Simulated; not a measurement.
## ZnCu: elastic-constant calculation (part 1 of 2)

ZnCu (Pm-3m, 2 atoms in the cell), computed with DFT, r2SCAN, PAW with the program's default frozen-core files, scalar-relativistic; elastic constants from stresses of strained cells, no spin polarisation.

The structure derives from an entry of the Crystallography Open Database. It belongs to a series of runs on one base structure; here: at 20 GPa, PAW files. Figures and captions count atoms from 1; the log counts them from 0 in places.

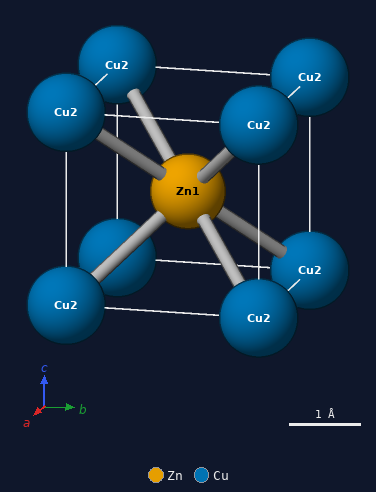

Figure 1. The structure (ball-and-stick view of the cell of the calculation, seen slightly off an axis; atoms are numbered from 1 in the order of the input). An atom can appear more than once, as a periodic image.

**Input file**
```yaml
crystal:
  lattice:
    - [2.81127353769, 0.0, 0.0]
    - [0.0, 2.81127353769, 0.0]
    - [0.0, 0.0, 2.81127353769]
  atoms:
    - { symbol: Zn, position: [0.5, 0.5, 0.5] }
    - { symbol: Cu, position: [0.0, 0.0, 0.0] }
kpoints:
  mp_grid: { grid: [14, 14, 14] }
scf:
  occupations: { method: fermi_dirac, width: 0.05 }
hamiltonian:
  xc: r2scan
  pseudopotentials: { kind: paw }
elastic:
  mode: relaxed_ion
  stencil: four_point
  amplitude: 0.003
```

Run as:
```bash
dft run input.yaml --threads 1 --pin off --max-ram 2560MiB --backend cpu --events-out ev --progress --plain --runs-dir out
```

**Log**
```
Engine: dft, aarch64-unknown-linux-gnu
Pseudopotentials: kind: paw
Pseudopotential: Zn, paw, valence charge 12, recommended cutoff 500 eV (meta_gga), Zn.paw
Pseudopotential: Cu, paw, valence charge 19, recommended cutoff 500 eV (meta_gga), Cu.paw
Functional definition: r2SCAN
  parameter k0 = 0.174
  parameter k1 = 0.065
  parameter a1 = 4.9479
  exchange = r2scan_x(k0 = k0, k1 = k1, a1 = a1)
  correlation = r2scan_c
Crystal: 2 atoms, lattice volume = 22.218 Å³
Basis set: ecut = 500 eV, 587 PW (Γ), exchange–correlation on 96×96×96 points (64 copies of the dense FFT grid, shifted against one another)
Bands: 20, of which v1, the nominal top of the filled ones, is band 16 counted from 1 (15 counted from 0)
Symmetry: 48 space group operations
Space group: Pm-3m (ITA 221), of the structure as read, at distance tolerance 2.8e-5 Å
k-points: 120 of 2744
Non-local potential: Zn, projectors of the file, l = 0: 2, l = 1: 2, l = 2: 3, l = 3: 1
Non-local potential: Cu, projectors of the file, l = 0: 3, l = 1: 2, l = 2: 3, l = 3: 1
PAW form: soft (Blöchl's): semilocal exchange-correlation on the pseudo side does not see the compensation charge
PAW frozen core: Zn, regenerated for the run's functional (the file was generated under x = pbe(κ = 0.804, μ = 0.2195149727645171), c = pbe(β = 0.06672455060314922))
PAW frozen core: Cu, regenerated for the run's functional (the file was generated under x = pbe(κ = 0.804, μ = 0.2195149727645171), c = pbe(β = 0.06672455060314922))
PAW one-centre angular grid: Zn, 590 points (default); XC on 261 of its mesh's 2673 points in the sphere
PAW one-centre angular grid: Cu, 590 points (default); XC on 160 Gauss nodes
Initial density: superposition of atomic densities (neutral atoms: chi_scale 0, normalization atom), corrected by the library's trained network
Initial wavefunctions: pseudopotential atomic-orbital guess
Functional: x = r2scan, c = r2scan; τ floored in thin density (d = 2e-4 eV/Å³)
SCF iter   1: F=—  HF=-9957.006581 eV  |F-HF|=—  |Δ(HF+E_count)|=         —  Δρ=3.39e-2  dr2=1.37e-1  dr2_τ=2.91e-3  ethr=1.77e-3  ⟨swp⟩=5.3  Hψ=10677  notcnv=0
preconditioner: auto → none  [metal: Δε(μ)=0.115 eV  Ē_g=14.789 eV  σ=0.050 eV  W_gap=0.43  n_scr=6 (ndim 8)  ℏωp=37.8 eV  f_vac=0.000  D(μ)=0.32/eV (n_scr^D=0)  sad-step TF]
SCF iter   2: F=—  HF=-9956.993125 eV  |F-HF|=—  |Δ(HF+E_count)|=   1.35e-2  Δρ=9.49e-3  dr2=8.16e-3  dr2_τ=1.16e-3  ethr=4.43e-4  ⟨swp⟩=3.1  Hψ=5594  notcnv=0  defer=40
SCF iter   3: F=—  HF=-9956.985439 eV  |F-HF|=—  |Δ(HF+E_count)|=   7.69e-3  Δρ=7.58e-3  dr2=8.91e-3  dr2_τ=4.93e-5  ethr=2.63e-5  ⟨swp⟩=2.2  Hψ=4758  notcnv=0  defer=40
SCF iter   4: F=—  HF=-9956.984714 eV  |F-HF|=—  |Δ(HF+E_count)|=   7.25e-4  Δρ=5.67e-3  dr2=4.40e-3  dr2_τ=1.59e-5  ethr=2.63e-5  ⟨swp⟩=2.0  Hψ=4943  notcnv=0  defer=40
SCF iter   5: F=—  HF=-9956.983472 eV  |F-HF|=—  |Δ(HF+E_count)|=   1.24e-3  Δρ=2.11e-3  dr2=6.06e-4  dr2_τ=1.82e-6  ethr=1.42e-5  ⟨swp⟩=2.0  Hψ=4107  notcnv=0  defer=40
SCF iter   6: F=—  HF=-9956.983399 eV  |F-HF|=—  |Δ(HF+E_count)|=   7.27e-5  Δρ=2.98e-4  dr2=9.16e-6  dr2_τ=2.08e-8  ethr=1.96e-6  ⟨swp⟩=2.1  Hψ=3509  notcnv=0  defer=40
SCF iter   7: F=—  HF=-9956.983393 eV  |F-HF|=—  |Δ(HF+E_count)|=   5.89e-6  Δρ=6.49e-5  dr2=3.97e-7  dr2_τ=1.22e-9  ethr=2.95e-8  ⟨swp⟩=2.1  Hψ=4171  notcnv=0  defer=40
SCF iter   8: F=—  HF=-9956.983403 eV  |F-HF|=—  |Δ(HF+E_count)|=   9.31e-6  Δρ=1.07e-5  dr2=1.70e-8  dr2_τ=2.19e-10  ethr=1.28e-9  ⟨swp⟩=2.0  Hψ=3393  notcnv=0  defer=40
SCF iter   9: F=—  HF=-9956.983403 eV  |F-HF|=—  |Δ(HF+E_count)|=   2.08e-9  Δρ=1.01e-6  dr2=1.19e-10  dr2_τ=2.00e-12  ethr=5.49e-11  ⟨swp⟩=2.5  Hψ=3764  notcnv=0  defer=40
SCF iter  10: F=—  HF=-9956.983403 eV  |F-HF|=—  |Δ(HF+E_count)|=  9.09e-12  Δρ=6.83e-8  dr2=2.99e-13  dr2_τ=1.92e-14  ethr=3.82e-13 (applied; sched 1.00e-12)  ⟨swp⟩=2.1  Hψ=4017  notcnv=0  defer=40
SCF iter  11: F=—  HF=-9956.983403 eV  |F-HF|=—  |Δ(HF+E_count)|=  1.82e-12  Δρ=3.60e-8  dr2=1.38e-13  dr2_τ=1.71e-15  ethr=1.00e-12  ⟨swp⟩=6.1  Hψ=10066  notcnv=0
SCF iter  12: F=-9956.983403 eV  HF=-9956.983403 eV  |F-HF|=1.82e-12  |Δ(HF+E_count)|=    0.00e0  Δρ=2.27e-9  dr2=5.26e-16  dr2_τ=2.30e-17  ethr=1.00e-12  ⟨swp⟩=4.3  Hψ=8495  notcnv=0
SCF 1 converged in 12 iterations: F = -9956.983403 eV  dr2 = 5.26e-16
  greatest PAW one-centre occupation: 1.000 electrons in one spin orbital (limit 2), on the Cu atom at site 1 (counted from 0), in its partial waves of l = 0
Initial density: handed on by an earlier stage of this run
Initial wavefunctions: those handed on with the density
iter 1 solved again at ethr=1.00e-12 eV; its pass at ethr=3.10e-3 eV (dr2=1.05e-15 eV) is discarded
SCF iter   1: F=—  HF=-9956.983403 eV  |F-HF|=—  |Δ(HF+E_count)|=         —  Δρ=2.26e-9  dr2=5.16e-16  dr2_τ=2.26e-17  ethr=1.00e-12  ⟨swp⟩=2.2  Hψ=12207  notcnv=0
preconditioner: auto → none  [metal: Δε(μ)=0.101 eV  Ē_g=14.601 eV  σ=0.050 eV  W_gap=0.41  n_scr=6 (ndim 8)  ℏωp=37.8 eV  f_vac=0.000  D(μ)=0.35/eV (n_scr^D=0)]
SCF iter   2: F=-9956.983403 eV  HF=-9956.983403 eV  |F-HF|=1.82e-12  |Δ(HF+E_count)|=    0.00e0  Δρ=3.17e-9  dr2=1.44e-15  dr2_τ=9.32e-18  ethr=1.00e-12  ⟨swp⟩=5.3  Hψ=8971  notcnv=0
SCF 2 converged in 2 iterations: F = -9956.983403 eV  dr2 = 1.44e-15
Crystal: 2 atoms, lattice volume = 22.085 Å³
Basis set: ecut = 500 eV, 579 PW (Γ), exchange–correlation on 96×96×96 points (64 copies of the dense FFT grid, shifted against one another)
Symmetry: 16 space group operations
k-points: 288 of 2744
iter 1 solved again at ethr=2.65e-6 eV; its pass at ethr=3.10e-3 eV (dr2=8.21e-4 eV) is discarded
SCF iter   1: F=—  HF=-9956.964897 eV  |F-HF|=—  |Δ(HF+E_count)|=         —  Δρ=2.25e-3  dr2=7.54e-4  dr2_τ=8.00e-4  ethr=2.65e-6  ⟨swp⟩=2.0  Hψ=30173  notcnv=0  defer=68
preconditioner: auto → none  [metal: Δε(μ)=0.009 eV  Ē_g=14.658 eV  σ=0.050 eV  W_gap=0.05  n_scr=6 (ndim 8)  ℏωp=37.9 eV  f_vac=0.000  D(μ)=0.36/eV (n_scr^D=0)]
SCF iter   2: F=—  HF=-9956.966445 eV  |F-HF|=—  |Δ(HF+E_count)|=   1.55e-3  Δρ=3.55e-3  dr2=1.65e-3  dr2_τ=7.62e-6  ethr=2.43e-6  ⟨swp⟩=2.0  Hψ=11033  notcnv=0  defer=68  recentre
SCF iter   3: F=—  HF=-9956.966055 eV  |F-HF|=—  |Δ(HF+E_count)|=   3.90e-4  Δρ=2.27e-4  dr2=8.71e-6  dr2_τ=2.62e-7  ethr=2.43e-6  ⟨swp⟩=2.0  Hψ=7567  notcnv=0  defer=68
SCF iter   4: F=—  HF=-9956.966052 eV  |F-HF|=—  |Δ(HF+E_count)|=   3.59e-6  Δρ=1.42e-4  dr2=2.65e-6  dr2_τ=3.51e-8  ethr=2.81e-8  ⟨swp⟩=2.0  Hψ=9061  notcnv=0  defer=68
SCF iter   5: F=—  HF=-9956.966060 eV  |F-HF|=—  |Δ(HF+E_count)|=   8.30e-6  Δρ=4.49e-5  dr2=1.44e-7  dr2_τ=1.13e-8  ethr=8.55e-9  ⟨swp⟩=2.0  Hψ=8835  notcnv=0  defer=68
SCF iter   6: F=—  HF=-9956.966061 eV  |F-HF|=—  |Δ(HF+E_count)|=   5.37e-7  Δρ=6.96e-5  dr2=5.41e-7  dr2_τ=1.80e-9  ethr=4.65e-10  ⟨swp⟩=2.0  Hψ=10150  notcnv=0  defer=68
SCF iter   7: F=—  HF=-9956.966061 eV  |F-HF|=—  |Δ(HF+E_count)|=   3.75e-8  Δρ=3.15e-5  dr2=1.15e-7  dr2_τ=5.82e-10  ethr=4.65e-10  ⟨swp⟩=2.0  Hψ=7902  notcnv=0  defer=68
SCF iter   8: F=—  HF=-9956.966061 eV  |F-HF|=—  |Δ(HF+E_count)|=   3.83e-9  Δρ=1.15e-5  dr2=1.58e-8  dr2_τ=7.03e-11  ethr=3.70e-10  ⟨swp⟩=1.2  Hψ=6007  notcnv=0  defer=68
SCF iter   9: F=—  HF=-9956.966061 eV  |F-HF|=—  |Δ(HF+E_count)|=  8.79e-10  Δρ=4.75e-6  dr2=2.78e-9  dr2_τ=1.14e-11  ethr=5.09e-11  ⟨swp⟩=1.4  Hψ=6473  notcnv=0  defer=68
SCF iter  10: F=—  HF=-9956.966061 eV  |F-HF|=—  |Δ(HF+E_count)|=  1.47e-10  Δρ=8.70e-7  dr2=9.35e-11  dr2_τ=3.84e-13  ethr=8.98e-12  ⟨swp⟩=2.4  Hψ=8438  notcnv=0  defer=68
SCF iter  11: F=-9956.966061 eV  HF=-9956.966061 eV  |F-HF|=1.82e-12  |Δ(HF+E_count)|=  3.64e-12  Δρ=1.68e-8  dr2=4.06e-14  dr2_τ=7.86e-16  ethr=1.00e-12  ⟨swp⟩=4.8  Hψ=30204  notcnv=0
SCF 3 converged in 11 iterations: F = -9956.966061 eV  dr2 = 4.06e-14
Crystal: 2 atoms, lattice volume = 22.352 Å³
iter 1 solved again at ethr=2.16e-9 eV; its pass at ethr=3.10e-3 eV (dr2=6.70e-7 eV) is discarded
SCF iter   1: F=—  HF=-9956.999274 eV  |F-HF|=—  |Δ(HF+E_count)|=         —  Δρ=2.82e-4  dr2=6.61e-7  dr2_τ=1.70e-7  ethr=2.16e-9  ⟨swp⟩=2.1  Hψ=29405  notcnv=0  defer=58
preconditioner: auto → none  [metal: Δε(μ)=0.026 eV  Ē_g=14.551 eV  σ=0.050 eV  W_gap=0.13  n_scr=6 (ndim 8)  ℏωp=37.7 eV  f_vac=0.000  D(μ)=0.35/eV (n_scr^D=0)]
SCF iter   2: F=—  HF=-9956.999326 eV  |F-HF|=—  |Δ(HF+E_count)|=   5.16e-5  Δρ=1.57e-4  dr2=7.84e-7  dr2_τ=9.07e-7  ethr=2.13e-9  ⟨swp⟩=2.0  Hψ=9189  notcnv=0  defer=58
SCF iter   3: F=—  HF=-9956.999331 eV  |F-HF|=—  |Δ(HF+E_count)|=   5.22e-6  Δρ=1.19e-4  dr2=1.42e-7  dr2_τ=6.39e-7  ethr=2.13e-9  ⟨swp⟩=2.0  Hψ=7362  notcnv=0  defer=58
SCF iter   4: F=—  HF=-9956.999343 eV  |F-HF|=—  |Δ(HF+E_count)|=   1.14e-5  Δρ=4.05e-5  dr2=1.25e-8  dr2_τ=7.46e-8  ethr=4.58e-10  ⟨swp⟩=2.0  Hψ=8976  notcnv=0  defer=58
SCF iter   5: F=—  HF=-9956.999344 eV  |F-HF|=—  |Δ(HF+E_count)|=   1.45e-6  Δρ=9.43e-6  dr2=8.94e-10  dr2_τ=3.83e-9  ethr=4.04e-11  ⟨swp⟩=2.0  Hψ=9033  notcnv=0  defer=58
SCF iter   6: F=—  HF=-9956.999344 eV  |F-HF|=—  |Δ(HF+E_count)|=   8.08e-8  Δρ=2.52e-6  dr2=2.19e-10  dr2_τ=1.99e-10  ethr=2.88e-12  ⟨swp⟩=2.0  Hψ=9899  notcnv=0  defer=58
SCF iter   7: F=—  HF=-9956.999344 eV  |F-HF|=—  |Δ(HF+E_count)|=   5.13e-9  Δρ=2.54e-7  dr2=3.93e-12  dr2_τ=5.89e-13  ethr=7.07e-13 (applied; sched 1.00e-12)  ⟨swp⟩=2.0  Hψ=9056  notcnv=0  defer=69
SCF iter   8: F=—  HF=-9956.999344 eV  |F-HF|=—  |Δ(HF+E_count)|=  2.91e-11  Δρ=3.75e-8  dr2=1.58e-13  dr2_τ=3.05e-15  ethr=1.27e-14 (applied; sched 1.00e-12)  ⟨swp⟩=2.0  Hψ=9875  notcnv=0  defer=78
SCF iter   9: F=-9956.999344 eV  HF=-9956.999344 eV  |F-HF|=1.82e-12  |Δ(HF+E_count)|=  1.82e-12  Δρ=4.45e-9  dr2=2.10e-15  dr2_τ=6.93e-17  ethr=1.00e-12  ⟨swp⟩=4.4  Hψ=20962  notcnv=0
SCF 4 converged in 9 iterations: F = -9956.999344 eV  dr2 = 2.10e-15
Crystal: 2 atoms, lattice volume = 22.285 Å³
SCF iter   1: F=—  HF=-9956.991546 eV  |F-HF|=—  |Δ(HF+E_count)|=         —  Δρ=3.47e-5  dr2=4.97e-9  dr2_τ=2.73e-11  ethr=1.00e-12  ⟨swp⟩=8.6  Hψ=39631  notcnv=0  defer=61
preconditioner: auto → none  [metal: Δε(μ)=0.013 eV  Ē_g=14.580 eV  σ=0.050 eV  W_gap=0.07  n_scr=6 (ndim 8)  ℏωp=37.7 eV  f_vac=0.000  D(μ)=0.35/eV (n_scr^D=0)]
SCF iter   2: F=—  HF=-9956.991546 eV  |F-HF|=—  |Δ(HF+E_count)|=   7.86e-7  Δρ=1.74e-5  dr2=1.32e-9  dr2_τ=1.41e-8  ethr=1.00e-12  ⟨swp⟩=2.0  Hψ=12054  notcnv=0  defer=61
SCF iter   3: F=—  HF=-9956.991547 eV  |F-HF|=—  |Δ(HF+E_count)|=   2.80e-7  Δρ=5.78e-6  dr2=3.99e-9  dr2_τ=2.21e-10  ethr=1.00e-12  ⟨swp⟩=2.1  Hψ=10225  notcnv=0  defer=61  recentre
SCF iter   4: F=—  HF=-9956.991547 eV  |F-HF|=—  |Δ(HF+E_count)|=   2.74e-9  Δρ=9.58e-7  dr2=4.71e-11  dr2_τ=2.59e-11  ethr=1.00e-12  ⟨swp⟩=2.0  Hψ=10179  notcnv=0  defer=61
SCF iter   5: F=—  HF=-9956.991547 eV  |F-HF|=—  |Δ(HF+E_count)|=  6.18e-10  Δρ=3.79e-7  dr2=1.12e-11  dr2_τ=1.95e-12  ethr=1.52e-13 (applied; sched 1.00e-12)  ⟨swp⟩=2.0  Hψ=8996  notcnv=0  defer=74
SCF iter   6: F=—  HF=-9956.991547 eV  |F-HF|=—  |Δ(HF+E_count)|=  5.64e-11  Δρ=8.89e-8  dr2=5.15e-13  dr2_τ=6.56e-14  ethr=3.61e-14 (applied; sched 1.00e-12)  ⟨swp⟩=2.0  Hψ=8870  notcnv=0  defer=76
SCF iter   7: F=-9956.991547 eV  HF=-9956.991547 eV  |F-HF|=5.46e-12  |Δ(HF+E_count)|=  3.64e-12  Δρ=1.87e-8  dr2=5.66e-14  dr2_τ=3.38e-15  ethr=1.00e-12  ⟨swp⟩=4.9  Hψ=22846  notcnv=0
SCF 5 converged in 7 iterations: F = -9956.991547 eV  dr2 = 5.66e-14
Crystal: 2 atoms, lattice volume = 22.152 Å³
SCF iter   1: F=—  HF=-9956.974906 eV  |F-HF|=—  |Δ(HF+E_count)|=         —  Δρ=5.77e-7  dr2=1.59e-11  dr2_τ=1.32e-11  ethr=1.00e-12  ⟨swp⟩=8.7  Hψ=40611  notcnv=0  defer=52
preconditioner: auto → none  [metal: Δε(μ)=0.006 eV  Ē_g=14.638 eV  σ=0.050 eV  W_gap=0.03  n_scr=6 (ndim 8)  ℏωp=37.8 eV  f_vac=0.000  D(μ)=0.35/eV (n_scr^D=0)]
SCF iter   2: F=—  HF=-9956.974906 eV  |F-HF|=—  |Δ(HF+E_count)|=  1.11e-10  Δρ=3.63e-7  dr2=9.97e-12  dr2_τ=1.07e-12  ethr=5.13e-14 (applied; sched 1.00e-12)  ⟨swp⟩=2.2  Hψ=11715  notcnv=0  defer=76
SCF iter   3: F=—  HF=-9956.974906 eV  |F-HF|=—  |Δ(HF+E_count)|=  3.09e-11  Δρ=5.30e-7  dr2=3.95e-11  dr2_τ=2.31e-13  ethr=3.22e-14 (applied; sched 1.00e-12)  ⟨swp⟩=2.0  Hψ=10154  notcnv=0  defer=76  recentre
SCF iter   4: F=-9956.974906 eV  HF=-9956.974906 eV  |F-HF|=3.64e-12  |Δ(HF+E_count)|=  7.28e-12  Δρ=2.11e-8  dr2=4.09e-14  dr2_τ=6.79e-15  ethr=1.00e-12  ⟨swp⟩=4.4  Hψ=27363  notcnv=0
SCF 6 converged in 4 iterations: F = -9956.974906 eV  dr2 = 4.09e-14
Symmetry: 8 space group operations
k-points: 456 of 2744
iter 1 solved again at ethr=4.09e-8 eV; its pass at ethr=3.10e-3 eV (dr2=1.27e-5 eV) is discarded
```

Timing: the r2SCAN elastic-constant run behind this (2 atoms in its input) took 5.9 min of wall time on one thread of Arm Neoverse N1, with a peak memory of 0.58 GiB. The host was shared, and the program was a development build.
